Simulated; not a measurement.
**Geometry relaxation, with input and output: C₅H₈**

System: C₅H₈.
Method: RKS PBE0-D4/def2-TZVP.

The geometry: PBE-D4/def2-SVP start. Figures and captions count atoms from 1; the log counts them from 0 in places.

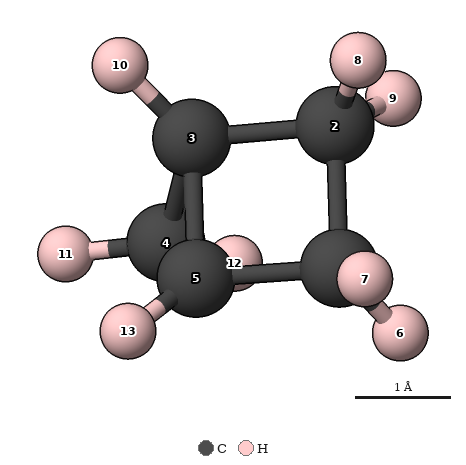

**Figure 1.** The input geometry (ball-and-stick view, seen at a tilt; atoms are numbered from 1 in the order of the input). Bond lengths as drawn: C–C 1.51 to 1.56 Å and C–H 1.10 to 1.11 Å.

### Input
```yaml
crystal:
  periodic: [false, false, false]
  atoms:
    - {symbol: C, position_ang: [-0.804872, 0.706567, -0.652143]}
    - {symbol: C, position_ang: [-0.923270, -0.804882, -0.268492]}
    - {symbol: C, position_ang: [0.192697, -0.615489, 0.766972]}
    - {symbol: C, position_ang: [1.437234, -0.085995, 0.104729]}
    - {symbol: C, position_ang: [0.309044, 0.869846, 0.389957]}
    - {symbol: H, position_ang: [-0.525145, 0.941792, -1.701796]}
    - {symbol: H, position_ang: [-1.721310, 1.274751, -0.400044]}
    - {symbol: H, position_ang: [-1.902982, -1.044495, 0.188667]}
    - {symbol: H, position_ang: [-0.720179, -1.547781, -1.069869]}
    - {symbol: H, position_ang: [0.221324, -1.078670, 1.766039]}
    - {symbol: H, position_ang: [2.315392, 0.012089, 0.762162]}
    - {symbol: H, position_ang: [1.679841, -0.369256, -0.936375]}
    - {symbol: H, position_ang: [0.442227, 1.741533, 1.050195]}
basis:
  gaussian: {orbitals: def2-TZVP}
hamiltonian: {xc: pbe0, dispersion: d4}
relax: {f_tol: 0.005, max_steps: 150}
```

Command:
```bash
dft run in.yaml --threads 4 --pin off --events-out ev --progress --plain --max-ram 10444MiB
```

### Output
```
Functional definition: PBE0
  name "PBE0"
  cite "Adamo & Barone, J. Chem. Phys. 110, 6158 (1999) doi:10.1063/1.478522"
  cite "Perdew, Burke & Ernzerhof, Phys. Rev. Lett. 77, 3865 (1996) doi:10.1103/PhysRevLett.77.3865"
  parent pbe
  parameter a = 0.25
  parameter kappa = 0.804
  parameter beta = 0.06672455060314922
  exchange = (1 - a)*pbe_x(kappa = kappa, mu = beta*pi^2/3) + a*exact_x
  correlation = pbe_c(beta = beta)
1252 factors; their error is unknown
mean field evaluation 1: about -5298.8612 eV, gradient 6.6e1 eV
mean field evaluation 2: about -5288.8992 eV, gradient 9.2e1 eV
mean field evaluation 4: about -5309.2447 eV, gradient 3.4e0 eV
mean field evaluation 8: about -5309.2725 eV, gradient 3.9e-2 eV
mean field evaluation 16: about -5309.2381 eV, gradient 7.7e-5 eV
mean field -5309.23809551 eV, -195.1109012790 hartree, gradient 7.8e-5 eV, S^2 0.000000; 0 other end points of the search recorded, 0 dependent functions left out
the calculation of the forces begins
reference -5309.23812744 eV, -195.1109024527 hartree; 19, 19 occupied and 184, 184 virtual orbitals, 1252 factors
relax step   1: F+E_penalty+E_count = -5309.44369275 eV  Δ(F+E_penalty+E_count) = +0.000e0 eV  max|allowed force component| = 5.735e-1 eV/Å  Δτ_max = 0.0000 Å  (26 SCF iters, accepted)
these checks for a lower state are left out or cut short: starts, cluster_reference, orbital_swaps, neighbouring_geometries, increment
1252 factors; their error is unknown
mean field -5309.28983705 eV, -195.1128027459 hartree, gradient 2.0e-5 eV, S^2 0.000000; 0 other end points of the search recorded, 0 dependent functions left out
the calculation of the forces begins
reference -5309.28986865 eV, -195.1128039071 hartree; 19, 19 occupied and 184, 184 virtual orbitals, 1252 factors
relax step   2: F+E_penalty+E_count = -5309.49618356 eV  Δ(F+E_penalty+E_count) = -5.249e-2 eV  max|allowed force component| = 1.603e-1 eV/Å  Δτ_max = 0.0257 Å  (31 SCF iters, accepted)
these checks for a lower state are left out or cut short: starts, cluster_reference, orbital_swaps, neighbouring_geometries, increment
1252 factors; their error is unknown
mean field -5309.29502032 eV, -195.1129932275 hartree, gradient 2.0e-5 eV, S^2 0.000000; 0 other end points of the search recorded, 0 dependent functions left out
the calculation of the forces begins
reference -5309.29505180 eV, -195.1129943842 hartree; 19, 19 occupied and 184, 184 virtual orbitals, 1252 factors
relax step   3: F+E_penalty+E_count = -5309.50169392 eV  Δ(F+E_penalty+E_count) = -5.510e-3 eV  max|allowed force component| = 3.136e-2 eV/Å  Δτ_max = 0.0104 Å  (32 SCF iters, accepted)
these checks for a lower state are left out or cut short: starts, cluster_reference, orbital_swaps, neighbouring_geometries, increment
1252 factors; their error is unknown
mean field evaluation 32: about -5309.3266 eV, gradient 7.1e-1 eV
mean field -5309.29504505 eV, -195.1129941362 hartree, gradient 2.0e-5 eV, S^2 0.000000; 0 other end points of the search recorded, 0 dependent functions left out
the calculation of the forces begins
reference -5309.29507653 eV, -195.1129952930 hartree; 19, 19 occupied and 184, 184 virtual orbitals, 1252 factors
relax step   4: F+E_penalty+E_count = -5309.50173099 eV  Δ(F+E_penalty+E_count) = -3.707e-5 eV  max|allowed force component| = 8.343e-3 eV/Å  Δτ_max = 0.0017 Å  (31 SCF iters, accepted)
these checks for a lower state are left out or cut short: starts, cluster_reference, orbital_swaps, neighbouring_geometries, increment
1252 factors; their error is unknown
mean field -5309.29505115 eV, -195.1129943605 hartree, gradient 2.0e-5 eV, S^2 0.000000; 0 other end points of the search recorded, 0 dependent functions left out
the calculation of the forces begins
reference -5309.29508263 eV, -195.1129955172 hartree; 19, 19 occupied and 184, 184 virtual orbitals, 1252 factors
relax step   5: F+E_penalty+E_count = -5309.50173695 eV  Δ(F+E_penalty+E_count) = -5.966e-6 eV  max|allowed force component| = 1.918e-3 eV/Å  Δτ_max = 0.0010 Å  (31 SCF iters, accepted)
1252 factors; their error is unknown
mean field evaluation 64: about -5309.2951 eV, gradient 6.6e-3 eV
```

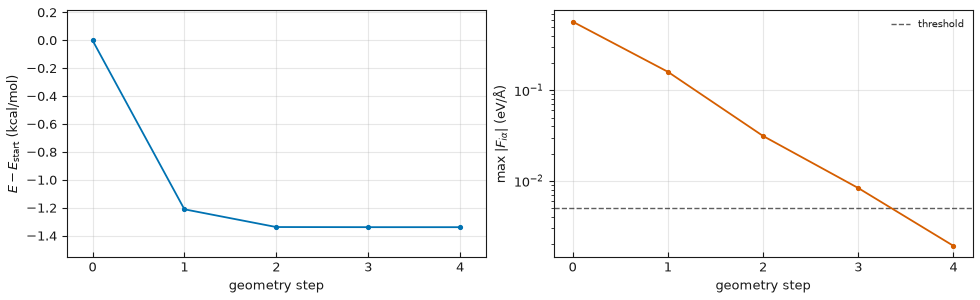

**Figure 2.** Progress of the relaxation, step by step (the first geometry is step 0 here and step 1 in the log).

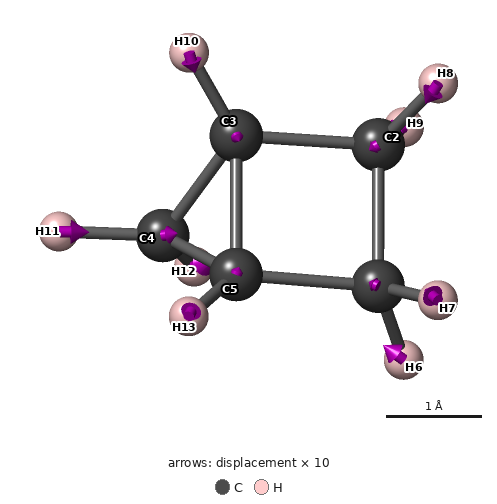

**Figure 3.** The starting structure with the displacements as pink arrows, magnified 10 times (ball-and-stick view, seen at a tilt). The two geometries are laid on each other by the best rigid fit. Over 4 geometry steps the energy falls by 1.34 kcal/mol. Largest force component: 0.57 eV/Å at the start, 0.0019 eV/Å at the end. The atom that moves furthest after the best rigid fit is H12 (0.038 Å). Largest moves by element: H 0.038 Å, C 0.018 Å. Distances before and after: C3–H10 1.102 → 1.083 Å, C1–H6 1.111 → 1.094 Å, C3–C5 1.537 → 1.522 Å, C3–C4 1.506 → 1.492 Å. (Atoms are counted from 1 in the order of the input.)

```
mean field -5309.29505115 eV, -195.1129943605 hartree, gradient 2.0e-5 eV, S^2 0.000000; 1 other end points of the search recorded, 0 dependent functions left out
the calculation of the forces begins
reference -5309.29508263 eV, -195.1129955172 hartree; 19, 19 occupied and 184, 184 virtual orbitals, 1252 factors
Total energy: -5309.50176843 eV, -195.1205910803 hartree
Atom 0 at    -0.795727     0.701419    -0.647529 Å, force    -0.000609     0.001078    -0.000747 eV/Å
Atom 1 at    -0.913301    -0.799562    -0.266536 Å, force    -0.000794    -0.001197    -0.000175 eV/Å
Atom 2 at     0.189023    -0.607704     0.766058 Å, force     0.000540    -0.000933    -0.001696 eV/Å
Atom 3 at     1.419806    -0.085024     0.103192 Å, force    -0.001340     0.000454     0.001381 eV/Å
Atom 4 at     0.304243     0.863194     0.392699 Å, force     0.000590    -0.000074    -0.001918 eV/Å
Atom 5 at    -0.512961     0.933588    -1.678220 Å, force    -0.000300    -0.000536     0.000517 eV/Å
Atom 6 at    -1.702736     1.254745    -0.402253 Å, force     0.001000    -0.000036    -0.000055 eV/Å
Atom 7 at    -1.881776    -1.030905     0.177911 Å, force     0.000985    -0.000146    -0.000032 eV/Å
Atom 8 at    -0.706035    -1.531254    -1.052572 Å, force    -0.000203     0.000756     0.000199 eV/Å
Atom 9 at     0.224016    -1.064703     1.746925 Å, force     0.000153     0.000117     0.001296 eV/Å
Atom 10 at     2.288718     0.009544     0.743905 Å, force     0.000239     0.000070     0.000350 eV/Å
Atom 11 at     1.644585    -0.363282    -0.923674 Å, force    -0.000444    -0.000044    -0.000321 eV/Å
Atom 12 at     0.442147     1.719952     1.040096 Å, force     0.000183     0.000490     0.001202 eV/Å
Dipole moment:    -0.023976     0.014114     0.048206 e Å
```

### Trajectory as extended XYZ (Å, eV, eV/Å), 5 frames, from step=1 to step=5
```
13
Properties=species:S:1:pos:R:3:forces:R:3 step=1 energy=-5309.44369
C    -0.8049    0.7066   -0.6521   -0.0571   0.1195  -0.1235
C    -0.9233   -0.8049   -0.2685   -0.0785  -0.1540  -0.0541
C     0.1927   -0.6155    0.7670    0.0784   0.1425   0.1323
C     1.4372   -0.0860    0.1047   -0.0247  -0.0048  -0.0266
C     0.3090    0.8698    0.3900    0.0616  -0.0724   0.1868
H    -0.5251    0.9418   -1.7018   -0.1269  -0.1283   0.5339
H    -1.7213    1.2748   -0.4000    0.4523  -0.2989  -0.1072
H    -1.9030   -1.0445    0.1887    0.4868   0.1424  -0.2193
H    -0.7202   -1.5478   -1.0699   -0.0868   0.3832   0.4040
H     0.2213   -1.0787    1.7660    0.0038   0.2702  -0.5735
H     2.3154    0.0121    0.7622   -0.4853  -0.0476  -0.3373
H     1.6798   -0.3693   -0.9364   -0.1666   0.1554   0.5608
H     0.4422    1.7415    1.0502   -0.0570  -0.5071  -0.3762
13
Properties=species:S:1:pos:R:3:forces:R:3 step=2 energy=-5309.49618
C    -0.7983    0.7030   -0.6489   -0.0109   0.0292  -0.0129
C    -0.9162   -0.8013   -0.2671   -0.0155  -0.0299   0.0021
C     0.1901   -0.6112    0.7676    0.0402   0.1215  -0.0442
C     1.4248   -0.0856    0.1026   -0.0484   0.0172   0.0529
C     0.3059    0.8668    0.3924    0.0202  -0.1324   0.0202
H    -0.5170    0.9350   -1.6854   -0.0329  -0.0352   0.1590
H    -1.7072    1.2617   -0.4019    0.1241  -0.0911  -0.0316
H    -1.8872   -1.0361    0.1814    0.1348   0.0460  -0.0664
H    -0.7105   -1.5353   -1.0584   -0.0215   0.1107   0.1220
H     0.2225   -1.0695    1.7534    0.0068   0.0741  -0.1603
H     2.2956    0.0102    0.7486   -0.1291  -0.0140  -0.0949
H     1.6560   -0.3652   -0.9278   -0.0576   0.0450   0.1597
H     0.4416    1.7274    1.0435   -0.0101  -0.1414  -0.1056
13
Properties=species:S:1:pos:R:3:forces:R:3 step=3 energy=-5309.50169
C    -0.7962    0.7012   -0.6473    0.0101   0.0050   0.0020
C    -0.9138   -0.7992   -0.2665    0.0094  -0.0048   0.0045
C     0.1896   -0.6085    0.7655   -0.0059   0.0286  -0.0156
C     1.4203   -0.0851    0.1032   -0.0078   0.0035   0.0112
C     0.3049    0.8635    0.3918   -0.0106  -0.0314  -0.0004
H    -0.5142    0.9329   -1.6780    0.0009   0.0025  -0.0090
H    -1.7029    1.2545   -0.4017   -0.0025   0.0044   0.0023
H    -1.8819   -1.0304    0.1783   -0.0030  -0.0024   0.0040
H    -0.7071   -1.5304   -1.0528    0.0002  -0.0065  -0.0067
H     0.2242   -1.0654    1.7461    0.0018  -0.0034   0.0113
H     2.2879    0.0100    0.7455    0.0051  -0.0006  -0.0007
H     1.6471   -0.3633   -0.9229   -0.0006  -0.0028  -0.0114
H     0.4424    1.7201    1.0390    0.0027   0.0081   0.0083
13
Properties=species:S:1:pos:R:3:forces:R:3 step=4 energy=-5309.50173
C    -0.7958    0.7014   -0.6475    0.0008   0.0027  -0.0002
C    -0.9134   -0.7995   -0.2666    0.0004  -0.0026   0.0012
C     0.1892   -0.6080    0.7658   -0.0029   0.0076  -0.0046
C     1.4197   -0.0851    0.1030    0.0075   0.0013   0.0075
C     0.3044    0.8633    0.3924   -0.0042  -0.0083  -0.0006
H    -0.5133    0.9333   -1.6783   -0.0001   0.0002  -0.0004
H    -1.7025    1.2551   -0.4020   -0.0020  -0.0004  -0.0002
H    -1.8815   -1.0311    0.1783   -0.0019   0.0005  -0.0004
H    -0.7064   -1.5310   -1.0528   -0.0001  -0.0004  -0.0003
H     0.2240   -1.0648    1.7468    0.0011  -0.0004   0.0007
H     2.2880    0.0098    0.7445    0.0026  -0.0008  -0.0022
H     1.6455   -0.3633   -0.9237   -0.0023   0.0000  -0.0008
H     0.4421    1.7200    1.0399    0.0011   0.0005   0.0005
13
Properties=species:S:1:pos:R:3:forces:R:3 step=5 energy=-5309.50174
C    -0.7957    0.7014   -0.6475   -0.0006   0.0011  -0.0007
C    -0.9133   -0.7996   -0.2665   -0.0008  -0.0012  -0.0002
C     0.1890   -0.6077    0.7661    0.0005  -0.0009  -0.0017
C     1.4198   -0.0850    0.1032   -0.0013   0.0005   0.0014
C     0.3042    0.8632    0.3927    0.0006  -0.0001  -0.0019
H    -0.5130    0.9336   -1.6782   -0.0003  -0.0005   0.0005
H    -1.7027    1.2547   -0.4023    0.0010   0.0000  -0.0001
H    -1.8818   -1.0309    0.1779    0.0010  -0.0001   0.0000
H    -0.7060   -1.5313   -1.0526   -0.0002   0.0008   0.0002
H     0.2240   -1.0647    1.7469    0.0002   0.0001   0.0013
H     2.2887    0.0095    0.7439    0.0002   0.0001   0.0003
H     1.6446   -0.3633   -0.9237   -0.0004   0.0000  -0.0003
H     0.4421    1.7200    1.0401    0.0002   0.0005   0.0012
```

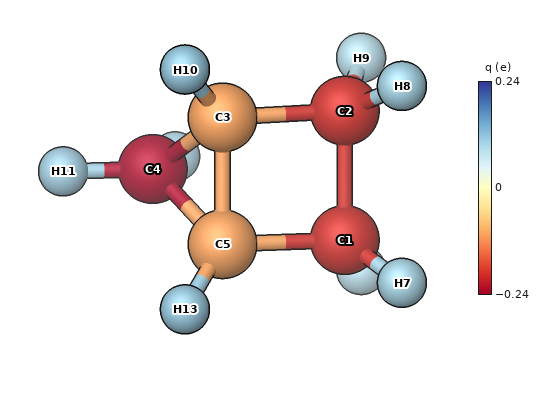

**Figure 4.** Mulliken charges, as the colour of each atom (ball-and-stick view, seen at a tilt; atoms are numbered from 1 in the order of the input). By element: C −0.23 to −0.10 and H +0.09 to +0.11 e.

### Results in brief

```csv
quantity,value
outcome,converged
total energy,−5309.5018 eV
mean-field energy,−5309.2951 eV
dispersion energy,−0.2067 eV
SCF solution under orbital rotations,stable
largest force (length of the vector) at the end,0.002 eV/Å
dipole moment,0.27 D
hardware,"4 threads of Arm Neoverse V1, 23 GiB of memory available, shared host"
wall time,18 s (CPU time 65 s)
peak memory,0.49 GiB
```
